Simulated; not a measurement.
# LaPd2Sb2 (P4/nmm): melt, quench and glass

Aim: pack the atoms of LaPd2Sb2 (P4/nmm) at random at 1.22 times the crystal's volume, melt them at 2760 K, quench, and relax to a glass.

Program: an electronic-structure code. Level of theory: DFT PBE, scalar-relativistic, plane waves, PAW. These are calculated values, not measurements.

1 further run of the same task is left out (set aside as unsound or not needed).

### 1 The starting structure

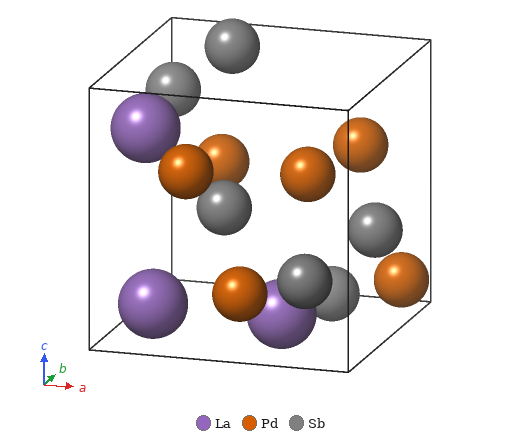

The starting structure, seen slightly off an axis (lanthanum purple, palladium orange, antimony grey). Each atom of the cell is drawn once.

As a file:

```
La Pd Sb
1.0
     7.52993    0.00000    0.00000
     0.00000    7.52993    0.00000
     0.00000    0.00000    7.52993
La Pd Sb
3 6 6
Direct
  0.56590 0.47177 0.03532
  0.13619 0.26469 0.09307
  0.03988 0.47710 0.69876
  0.22500 0.81759 0.49478
  0.29248 0.17088 0.63658
  0.64167 0.55195 0.55339
  0.52003 0.11007 0.20445
  0.91447 0.82931 0.09915
  0.72780 0.92130 0.57341
  0.79284 0.03959 0.29525
  0.35142 0.45137 0.42830
  0.28869 0.74556 0.96043
  0.87032 0.64808 0.33432
  0.01160 0.90125 0.72935
  0.61980 0.91374 0.99813
```

The host was relaxed before at PBE: a = 4.699 Å, b = 4.699 Å, c = 10.566 Å, α = 90.00°, β = 90.00°, γ = 90.00° (conventional cell), 23.330 Å³/atom.

### 2 Relaxing the overlaps of the random packing

File input.yaml:

```yaml
crystal:
  lattice:
    - [7.5299312129, 0.0, 0.0]
    - [0.0, 7.5299312129, 0.0]
    - [0.0, 0.0, 7.5299312129]
  atoms:
    - { symbol: La, position: [0.5658965135, 0.4717689264, 0.035323684] }
    - { symbol: La, position: [0.1361895083, 0.2646949305, 0.0930744711] }
    - { symbol: La, position: [0.0398796069, 0.4771029694, 0.698763103] }
    - { symbol: Pd, position: [0.2250049014, 0.8175879157, 0.4947823586] }
    - { symbol: Pd, position: [0.2924756982, 0.1708802319, 0.6365751936] }
    - { symbol: Pd, position: [0.6416667187, 0.5519498067, 0.5533856241] }
    - { symbol: Pd, position: [0.5200331432, 0.1100688006, 0.2044476573] }
    - { symbol: Pd, position: [0.914472364, 0.8293149724, 0.0991479173] }
    - { symbol: Pd, position: [0.7277988973, 0.9213022132, 0.5734109354] }
    - { symbol: Sb, position: [0.7928422548, 0.0395877292, 0.2952488288] }
    - { symbol: Sb, position: [0.3514163476, 0.4513675369, 0.4283041697] }
    - { symbol: Sb, position: [0.2886888882, 0.7455586952, 0.9604348657] }
    - { symbol: Sb, position: [0.8703229542, 0.6480765182, 0.3343152198] }
    - { symbol: Sb, position: [0.0115986139, 0.901251419, 0.7293454746] }
    - { symbol: Sb, position: [0.6198035332, 0.9137423729, 0.9981261549] }
basis:
  ecutwfc: 420
kpoints:
  mp_grid: { grid: [1, 1, 1] }
hamiltonian:
  xc: pbe
scf:
  occupations: { method: gaussian, width: 0.1 }
  convergence: { dr2_threshold: 0.0001 }
output:
  forces: true
  stress: false
  eigenvalues: true
relax:
  adjacent_minimum: "off"
  f_tol: 0.3
  max_steps: 10
```

On the command line:

```
dft run input.yaml --threads 8 --pin off --max-ram 14336MiB --backend cpu --events-out ev --progress --plain --runs-dir out
```

Output (excerpt; [...] marks lines left out):

```text
Warning: scf.convergence.dr2_threshold = 1e-4 eV is looser than this run's default, which is 1e-7 eV or tighter. The error in the forces grows as the threshold's square root, so leave the key out unless less accurate forces are enough
Warning: RAYON_NUM_THREADS=8 ignored (pool sized by the plan → 8); use --threads N
[...]
Pseudopotentials: kind: paw
Pseudopotential: La, paw, valence charge 11, recommended cutoff 420 eV (normal), La.paw
Pseudopotential: Pd, paw, valence charge 18, recommended cutoff 420 eV (normal), Pd.paw
Pseudopotential: Sb, paw, valence charge 15, recommended cutoff 420 eV (normal), Sb.paw
Functional definition: PBE
[...]
Crystal: 15 atoms, lattice volume = 426.946 Å³
Basis set: ecut = 420 eV, 8385 PW (Γ), exchange–correlation on 108×108×108 points (8 copies of the dense FFT grid, shifted against one another)
[...]
Symmetry: 1 space group operations
Space group: P1 (ITA 1), of the structure as read, at distance tolerance 7.5e-5 Å
k-points: 1
[...]
SCF iter   1: F=—  HF=-99492.237925 eV  |F-HF|=—  |Δ(HF+E_count)|=         —  Δρ=1.07e-2  dr2=8.54e-1  ethr=1.77e-3  ⟨swp⟩=6.0  Hψ=508  notcnv=0
[...]
relax step   1: F+E_penalty+E_count = -99492.11804302 eV  Δ(F+E_penalty+E_count) = +0.000e0 eV  max|allowed force component| = 7.479e0 eV/Å  Δτ_max = 0.0000 Å  (8 SCF iters, accepted)
[...]
relax step   4: F+E_penalty+E_count = -99499.06749055 eV  Δ(F+E_penalty+E_count) = -7.173e-1 eV  max|allowed force component| = 4.630e-1 eV/Å  Δτ_max = 0.1949 Å  (7 SCF iters, accepted)
[...]
relax step   5: F+E_penalty+E_count = -99499.57027048 eV  Δ(F+E_penalty+E_count) = -5.028e-1 eV  max|allowed force component| = 5.451e-1 eV/Å  Δτ_max = 0.1953 Å  (8 SCF iters, accepted)
[...]
SCF iter   5: F=—  HF=-99500.030463 eV  |F-HF|=—  |Δ(HF+E_count)|=   1.93e-3  Δρ=1.00e-3  dr2=1.06e-2  ethr=1.07e-5  ⟨swp⟩=2.0  Hψ=182  notcnv=0  defer=11
```

### 3 The output, continued: atoms packed at random, overlaps relaxed

The log, continued (excerpt; [...] marks lines left out):

```text
SCF iter   6: F=—  HF=-99500.030057 eV  |F-HF|=—  |Δ(HF+E_count)|=   4.05e-4  Δρ=6.80e-4  dr2=5.15e-3  ethr=4.58e-6  ⟨swp⟩=2.0  Hψ=168  notcnv=0  defer=11
[...]
relax step   6: F+E_penalty+E_count = -99500.02971684 eV  Δ(F+E_penalty+E_count) = -4.594e-1 eV  max|allowed force component| = 6.248e-1 eV/Å  Δτ_max = 0.1934 Å  (9 SCF iters, accepted)
[...]
    - { symbol: Sb, position: [0.3672703297695558, 0.47952503407877317, 0.40272184187961885] }
    - { symbol: Sb, position: [0.2651758689256377, 0.6796743081350384, 0.9427582225486785] }
    - { symbol: Sb, position: [0.8802066414137776, 0.6349944572130303, 0.3191834327946938] }
    - { symbol: Sb, position: [0.04243501341717578, 0.9680451010186744, 0.7340303261098486] }
    - { symbol: Sb, position: [0.5893085525968547, 0.8862481340356604, 0.9835755495510647] }
```

Wall time 14 s (8 threads of Arm Neoverse V1, shared host); peak memory 0.5 GiB.

Step by step:

```
step  energy from step 1 (eV/cell)  largest force component (eV/Å)
   1                        0.0000                          7.4787
   2                       -4.5067                          2.1814
   3                       -6.2322                          0.6144
   4                       -6.9494                          0.4630
   5                       -7.4522                          0.5451
   6                       -7.9117                          0.6248
   7                       -8.2141                          0.4869
   8                       -8.4217                          0.3263
   9                       -8.6067                          0.2851
```

Step 1 is the start.

Largest move: La1, 1.36 Å.

### 4 The hot run at 2760 K

File input.yaml:

```yaml
crystal:
  lattice:
    - [7.5299312129, 0.0, 0.0]
    - [0.0, 7.5299312129, 0.0]
    - [0.0, 0.0, 7.5299312129]
  atoms:
    - { symbol: La, position: [0.6315139832, 0.3101618632, 0.0800178363] }
    - { symbol: La, position: [0.1565322488, 0.2739341973, 0.1088962135] }
    - { symbol: La, position: [0.001257529, 0.4601703219, 0.6784895337] }
    - { symbol: Pd, position: [0.1896888891, 0.7869200421, 0.4510848666] }
    - { symbol: Pd, position: [0.2476957001, 0.1713073989, 0.5341174208] }
    - { symbol: Pd, position: [0.6119918152, 0.6760553193, 0.5248344184] }
    - { symbol: Pd, position: [0.4926754896, 0.056838981, 0.2934774284] }
    - { symbol: Pd, position: [0.9554664528, 0.8565837619, 0.0606968871] }
    - { symbol: Pd, position: [0.6963767624, 1.0021276628, 0.6636549577] }
    - { symbol: Sb, position: [0.8704946672, 0.0716684553, 0.3571467225] }
    - { symbol: Sb, position: [0.3672703298, 0.4795250341, 0.4027218419] }
    - { symbol: Sb, position: [0.2651758689, 0.6796743081, 0.9427582225] }
    - { symbol: Sb, position: [0.8802066414, 0.6349944572, 0.3191834328] }
    - { symbol: Sb, position: [0.0424350134, 0.968045101, 0.7340303261] }
    - { symbol: Sb, position: [0.5893085526, 0.886248134, 0.9835755496] }
basis:
  ecutwfc: 420
kpoints:
  mp_grid: { grid: [1, 1, 1] }
hamiltonian:
  xc: pbe
scf:
  occupations: { method: gaussian, width: 0.1 }
  convergence: { dr2_threshold: 1.0e-06 }
output:
  forces: true
  stress: true
  eigenvalues: true
md:
  timestep: 3.0
  n_steps: 240
  ensemble: nvt_langevin
  friction: 0.04
  temperature: 2760
  initial_velocities: maxwell_boltzmann
  seed: 71692
```

On the command line:

```
dft run input.yaml --threads 8 --pin off --max-ram 14336MiB --backend cpu --events-out ev --progress --plain --runs-dir out
```

Output (excerpt; [...] marks lines left out):

```text
Warning: md: disabling space-group detection — thermal motion breaks the input geometry's symmetry, so no spatial operation reduces the k-mesh or symmetrises the density; time reversal is kept, so that k and −k are solved as one point where they differ and the mesh holds both, and exact [...]
Warning: scf.convergence.dr2_threshold = 1e-6 eV is looser than this run's default, which is 1e-7 eV or tighter. The error in the forces grows as the threshold's square root, so leave the key out unless less accurate forces are enough
Warning: output.stress: scf.convergence.dr2_threshold = 1e-6 eV is looser than the 1.5e-9 eV advised for a printed stress (1e-10 eV for each atom of the cell: 15). What an SCF threshold leaves in a stress goes as its square root, and in the free energy as the threshold itself, and one [...]
Warning: RAYON_NUM_THREADS=8 ignored (pool sized by the plan → 8); use --threads N
[...]
md step     0: t =     0.00 fs  T =  2576.0 K  F+E_penalty+E_count = -99500.72482375 eV  E_kin = 4.994606 eV  P_inst = -2.4532 GPa  (14 SCF iters)
[...]
md step     7: t =    21.00 fs  T =  1791.1 K  F+E_penalty+E_count = -99500.11333186 eV  E_kin = 3.472718 eV  P_inst = -2.3186 GPa  (8 SCF iters)
[...]
md step    14: t =    42.00 fs  T =  2615.0 K  F+E_penalty+E_count = -99499.70422679 eV  E_kin = 5.070227 eV  P_inst = -1.5794 GPa  (9 SCF iters)
[...]
md step    21: t =    63.00 fs  T =  3102.3 K  F+E_penalty+E_count = -99498.39919077 eV  E_kin = 6.015091 eV  P_inst = 0.1608 GPa  (9 SCF iters)
[...]
md step    28: t =    84.00 fs  T =  2273.9 K  F+E_penalty+E_count = -99497.84885266 eV  E_kin = 4.408859 eV  P_inst = 0.0228 GPa  (8 SCF iters)
md step    29: t =    87.00 fs  T =  2458.3 K  F+E_penalty+E_count = -99497.89274301 eV  E_kin = 4.766477 eV  P_inst = 0.0866 GPa  (9 SCF iters)
```

### 5 The log goes on: melt, thermostat set to 2760 K

The log, continued (excerpt; [...] marks lines left out):

```text
md step    30: t =    90.00 fs  T =  2296.1 K  F+E_penalty+E_count = -99497.97554021 eV  E_kin = 4.451961 eV  P_inst = -0.0780 GPa  (11 SCF iters)
[...]
md step    61: t =   183.00 fs  T =  2077.1 K  F+E_penalty+E_count = -99498.22798065 eV  E_kin = 4.027291 eV  P_inst = 0.3953 GPa  (9 SCF iters)
[...]
md step    92: t =   276.00 fs  T =  2600.1 K  F+E_penalty+E_count = -99498.34425267 eV  E_kin = 5.041317 eV  P_inst = -1.7105 GPa  (7 SCF iters)
[...]
md step   123: t =   369.00 fs  T =  2460.0 K  F+E_penalty+E_count = -99498.33764545 eV  E_kin = 4.769692 eV  P_inst = 0.5031 GPa  (7 SCF iters)
[...]
md step   152: t =   456.00 fs  T =  3260.7 K  F+E_penalty+E_count = -99497.40380212 eV  E_kin = 6.322151 eV  P_inst = 0.2243 GPa  (7 SCF iters)
md step   153: t =   459.00 fs  T =  3049.5 K  F+E_penalty+E_count = -99497.59993831 eV  E_kin = 5.912705 eV  P_inst = -0.1811 GPa  (8 SCF iters)
```

### 6 The log goes on: melt, thermostat set to 2760 K

The log, continued (excerpt; [...] marks lines left out):

```text
md step   154: t =   462.00 fs  T =  2945.0 K  F+E_penalty+E_count = -99497.83593220 eV  E_kin = 5.710031 eV  P_inst = -0.5506 GPa  (8 SCF iters)
[...]
md step   175: t =   525.00 fs  T =  3300.7 K  F+E_penalty+E_count = -99498.92820158 eV  E_kin = 6.399793 eV  P_inst = -0.3133 GPa  (7 SCF iters)
[...]
md step   196: t =   588.00 fs  T =  2521.8 K  F+E_penalty+E_count = -99498.52591933 eV  E_kin = 4.889577 eV  P_inst = -0.7660 GPa  (8 SCF iters)
[...]
  atom   7  Pd     0.24044409     0.10825083    -0.49035857
  atom   8  Pd    -0.08236924     0.07310044    -0.24268249
[...]
--- Stress (GPa, compression-positive) ---
       -5.059768       1.324930       1.076836
        1.324930       0.832925      -1.786852
        1.076837      -1.786851      -4.402833
  P = ⅓ Tr σ = -2.8766 GPa (-28.766 kbar)
--- Band table (eV) ---
[...]
--- MD trajectory: 240 steps, t = 0.0 → 720.0 fs ---
  final state: T = 1747.0 K   F+E_penalty+E_count = -99497.67601845 eV   E_kin = 3.387224 eV
```

Run time: 5.4 min. Hardware: 8 threads of Arm Neoverse V1, shared host; peak memory 0.5 GiB.

### 7 The trajectory

The trajectory, every 18 steps (energies from step 0); msd is the mean square displacement from the start, the centre of mass held:

```
time (fs)  T (K)  potential energy change (meV/atom)  pressure (GPa)  msd Pd (Å²)  msd Sb (Å²)  msd La (Å²)
      0.0   2576                                 0.0            -2.5        0.000        0.000        0.000
     54.0   2707                               118.2            -0.6        0.046        0.065        0.016
    108.0   1879                               150.7            -0.9        0.171        0.112        0.065
    162.0   2866                               111.6            -0.9        0.178        0.108        0.115
    216.0   2576                               193.7             0.2        0.212        0.181        0.038
    270.0   2570                               154.1            -1.9        0.271        0.145        0.049
    324.0   3209                               154.6             0.5        0.249        0.266        0.082
    378.0   2138                               154.6             0.2        0.292        0.270        0.038
    432.0   3540                               226.4             1.1        0.401        0.171        0.091
    486.0   2498                                95.1            -2.3        0.454        0.132        0.220
    540.0   2951                               116.4            -0.9        0.519        0.172        0.206
    594.0   2631                               138.8            -0.9        0.628        0.341        0.256
    648.0   2490                                90.7            -1.9        0.636        0.415        0.209
    702.0   1690                               196.0            -1.8        0.732        0.509        0.276
    720.0   1747                               203.3            -2.0        0.798        0.505        0.289
```

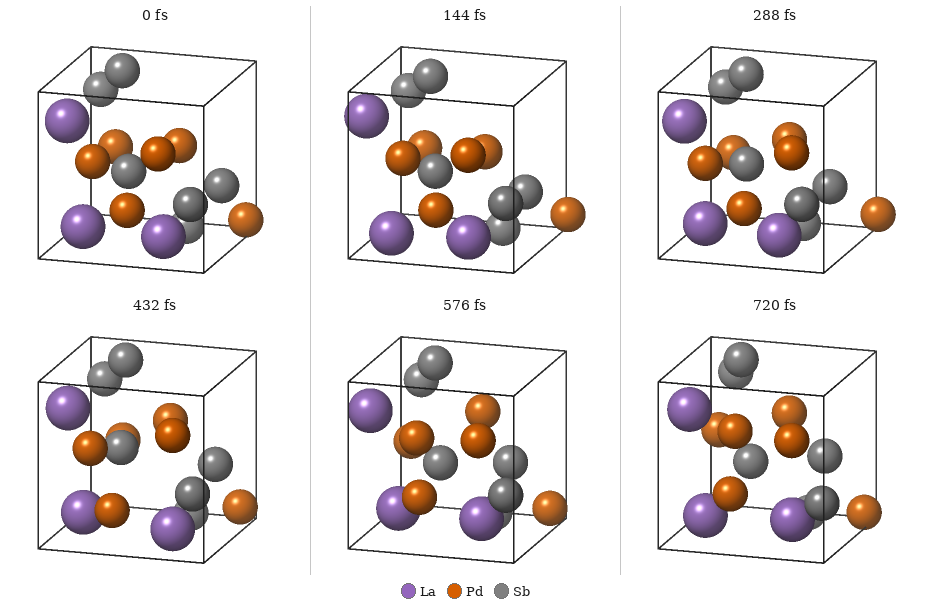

Six frames of the run, seen slightly off an axis. Each atom of the cell is drawn once. Atoms are followed across the cell's faces.

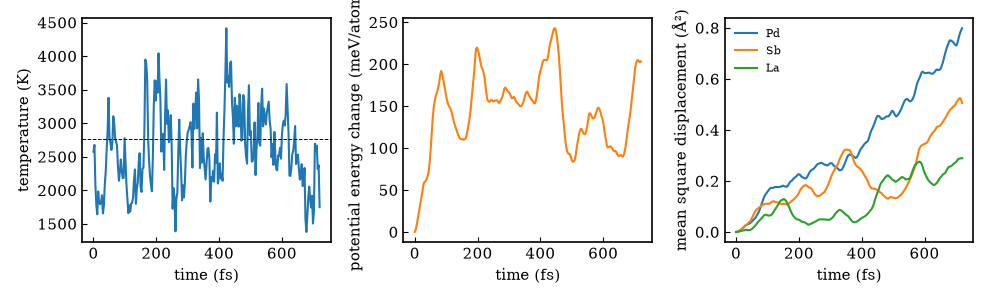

Time series of the run, each on its own scale. The dashed line is the set temperature.

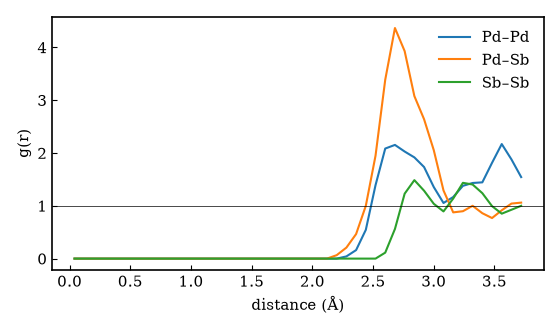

Pair distribution functions over the second half of the run, in bins of 0.08 Å, lightly smoothed, out to 3.8 Å.

First peaks of g(r) (not always the tallest), and, where a minimum follows, the mean number of second-named atoms round a first-named one up to the next minimum:

```
 pair  peak (Å)  height  minimum (Å)  neighbours
Pd–Pd      2.68     2.2            -           -
Pd–Sb      2.68     4.4         3.48         3.3
Sb–Sb      2.84     1.5            -           -
```

### 8 Snapshots as a file

Extended XYZ, with forces in eV/Å:

```xyz
15
Lattice="7.530 0.000 0.000 0.000 7.530 0.000 0.000 0.000 7.530" Properties=species:S:1:pos:R:3:forces:R:3 pbc="T T T" time_fs=102.0 T=2442 dE=2.3651
La    4.546    2.317    0.510    0.360   -0.460    0.338
La    1.065    1.989    0.755    0.311    0.503   -0.806
La   -0.403    3.455    5.215    0.419    0.396   -1.470
Pd    1.090    6.058    3.249    0.446   -0.260    0.405
Pd    2.091    0.991    4.173   -1.751    0.351    2.069
Pd    4.464    5.374    3.586   -1.553   -0.603    0.202
Pd    3.411    0.418    2.258    1.813   -1.076   -2.017
Pd    7.670    6.507    0.710    0.137    0.575   -1.448
Pd    5.270    7.512    4.915   -0.857    0.616   -0.799
Sb    6.734    0.593    2.766   -0.476    0.359    0.382
Sb    2.769    3.156    2.936    0.110    2.366    1.185
Sb    2.059    5.237    6.900    0.316   -0.998    0.089
Sb    6.381    4.952    2.156   -0.152   -1.733    0.859
Sb    0.136    7.113    5.546    1.537    0.428    0.153
Sb    4.808    6.639    7.288   -0.660   -0.465    0.859
15
Lattice="7.530 0.000 0.000 0.000 7.530 0.000 0.000 0.000 7.530" Properties=species:S:1:pos:R:3:forces:R:3 pbc="T T T" time_fs=207.0 T=4040 dE=3.0999
La    4.675    2.294    0.623   -0.293    0.944   -0.385
La    1.081    2.203    0.611   -0.227   -0.950    1.280
La   -0.197    3.692    5.250   -0.244    0.202   -1.621
Pd    1.238    6.112    3.003    0.222   -0.355    1.237
Pd    1.843    1.282    4.128   -0.719   -2.077    0.534
Pd    3.967    5.380    3.621    1.125    2.481    0.686
Pd    3.620    0.260    2.119   -0.540    0.208    0.531
Pd    7.583    6.644    0.698    0.633   -0.552   -1.516
Pd    5.548    7.693    5.322   -3.594    1.260   -1.522
Sb    6.428    0.545    2.486    0.603    0.979    2.177
Sb    2.737    3.398    3.461   -1.634   -0.022   -1.199
Sb    2.078    4.848    7.019    0.462    1.059    0.035
Sb    6.009    5.192    2.186    0.582   -1.614    0.700
Sb    0.210    7.106    5.666    4.249   -0.343   -0.676
Sb    4.559    6.667    7.426   -0.625   -1.219   -0.262
15
Lattice="7.530 0.000 0.000 0.000 7.530 0.000 0.000 0.000 7.530" Properties=species:S:1:pos:R:3:forces:R:3 pbc="T T T" time_fs=309.0 T=3014 dE=2.3875
La    4.625    2.575    0.621    0.304   -1.243   -0.402
La    1.218    2.058    0.908   -0.524    0.111    0.249
La   -0.063    3.667    4.859   -0.670   -0.157    0.372
Pd    1.307    6.129    3.096   -0.011   -0.858    0.373
Pd    1.494    1.068    3.991    0.304    1.458   -0.068
Pd    3.971    5.570    4.037    0.738    0.235    0.267
Pd    3.582    0.558    2.299   -0.148   -0.409   -0.311
Pd    7.549    6.690    0.752   -0.185   -0.645   -0.785
Pd    5.794    7.788    4.970   -1.469   -0.535    2.734
Sb    6.304    0.498    2.656    1.144    0.605   -1.608
Sb    2.710    3.395    3.573    0.082    0.137   -1.550
Sb    2.237    4.947    6.873   -0.157   -0.683    0.463
Sb    5.907    4.682    2.348    0.110    1.064    0.420
Sb    0.649    6.939    5.662   -0.401   -0.026   -0.036
Sb    4.486    6.467    7.557    0.883    0.945   -0.119
15
Lattice="7.530 0.000 0.000 0.000 7.530 0.000 0.000 0.000 7.530" Properties=species:S:1:pos:R:3:forces:R:3 pbc="T T T" time_fs=411.0 T=2140 dE=3.0741
La    4.880    2.680    0.498   -0.122   -0.453    0.333
La    1.222    2.130    0.968   -0.185    0.453   -0.674
La   -0.120    3.718    5.252   -0.924   -0.774    0.528
Pd    1.707    6.357    3.113   -1.345   -2.615    0.642
Pd    1.638    1.172    4.071    0.253    0.903    0.204
Pd    4.101    5.561    4.370    0.169   -0.070    0.217
Pd    3.135    0.442    1.776    1.275    1.138    0.173
Pd    7.005    6.625    0.549    0.784   -0.675    0.600
Pd    5.895    7.654    5.433   -4.280    1.292   -0.675
Sb    6.439    0.851    2.574   -0.484   -0.951    1.265
Sb    2.377    3.612    3.707    1.232    0.882   -1.570
Sb    2.110    4.857    7.018    0.498    0.734    0.764
Sb    6.152    4.939    2.840   -0.737    0.792   -0.904
Sb    0.519    6.964    5.699    4.495   -0.473   -0.282
Sb    4.488    6.615    7.495   -0.629   -0.181   -0.619
15
Lattice="7.530 0.000 0.000 0.000 7.530 0.000 0.000 0.000 7.530" Properties=species:S:1:pos:R:3:forces:R:3 pbc="T T T" time_fs=513.0 T=3011 dE=1.3963
La    5.179    2.753    0.673   -1.021   -0.876    0.576
La    1.250    2.174    1.072   -0.667    1.405   -1.314
La   -0.106    3.140    5.197    0.133   -0.012   -0.385
Pd    1.134    6.038    3.024    0.604   -0.186    0.407
Pd    2.413    1.668    4.231   -0.369   -0.909    1.420
Pd    4.081    6.011    4.372   -1.073   -1.425   -0.862
Pd    2.798    0.630    1.859    2.040   -1.855    0.385
Pd    7.011    6.497    0.893   -0.620   -0.009   -1.212
Pd    5.448    7.852    5.227    1.290    1.743    0.898
Sb    6.633    0.706    2.922   -0.136    0.058   -0.189
Sb    2.789    3.918    3.235    0.535    2.010   -0.053
Sb    1.881    5.350    7.166   -0.425   -1.060    1.196
Sb    6.157    5.094    2.932   -1.259   -0.078    0.125
Sb    0.800    7.239    5.484    0.157    1.046   -0.867
Sb    4.320    6.835    7.416    0.810    0.147   -0.126
15
Lattice="7.530 0.000 0.000 0.000 7.530 0.000 0.000 0.000 7.530" Properties=species:S:1:pos:R:3:forces:R:3 pbc="T T T" time_fs=618.0 T=3211 dE=1.5215
La    5.049    2.494    0.975   -0.421   -0.751   -0.803
La    1.341    2.209    1.078    1.256    1.633   -2.151
La    0.084    3.280    5.057   -0.322   -0.139   -0.739
Pd    0.539    5.997    3.337    0.934   -1.111   -0.301
Pd    2.589    1.894    4.797   -0.338   -0.050   -0.051
Pd    3.853    6.016    4.592   -0.087    0.246    0.386
Pd    3.039    0.744    2.232    0.736   -0.788    0.724
Pd    6.945    6.748    0.358   -0.029   -0.489   -0.361
Pd    5.487    8.184    5.088    0.426    0.099    0.189
Sb    7.055    0.680    2.542   -2.222   -0.430    2.284
Sb    2.894    4.340    2.976   -1.445   -0.919   -0.172
Sb    1.998    5.280    6.810   -0.844   -0.971    0.235
Sb    5.627    4.876    2.881    0.925    1.786    0.376
Sb    0.686    7.472    5.511   -0.384    0.533    0.203
Sb    4.117    6.895    7.277    1.814    1.350    0.183
15
Lattice="7.530 0.000 0.000 0.000 7.530 0.000 0.000 0.000 7.530" Properties=species:S:1:pos:R:3:forces:R:3 pbc="T T T" time_fs=720.0 T=1747 dE=3.0488
La    5.158    2.355    0.946   -1.232    1.917    0.185
La    1.198    2.352    0.795    1.198   -0.633    0.633
La    0.244    3.075    5.298   -1.062    1.201   -2.044
Pd    0.609    6.122    3.593    0.745   -0.345    0.769
Pd    2.789    1.588    4.933    0.603    0.461    0.218
Pd    3.809    6.152    4.615   -0.158   -0.354   -0.510
Pd    2.882    0.615    2.380    0.240    0.108   -0.490
Pd    7.140    6.382    0.362   -0.082    0.073   -0.243
Pd    5.629    8.310    4.975    0.451    0.115    0.446
Sb    7.077    0.547    2.337   -0.796   -0.455    2.252
Sb    2.543    4.605    2.746    0.798    0.300    0.390
Sb    1.960    5.059    7.158    0.898    1.754   -0.267
Sb    5.794    4.994    3.156   -0.514    0.783   -0.133
Sb    0.856    7.765    5.786   -0.709   -2.734    0.093
Sb    4.333    7.279    7.405   -0.380   -2.193   -1.299
```

[end of part 1 of 4]
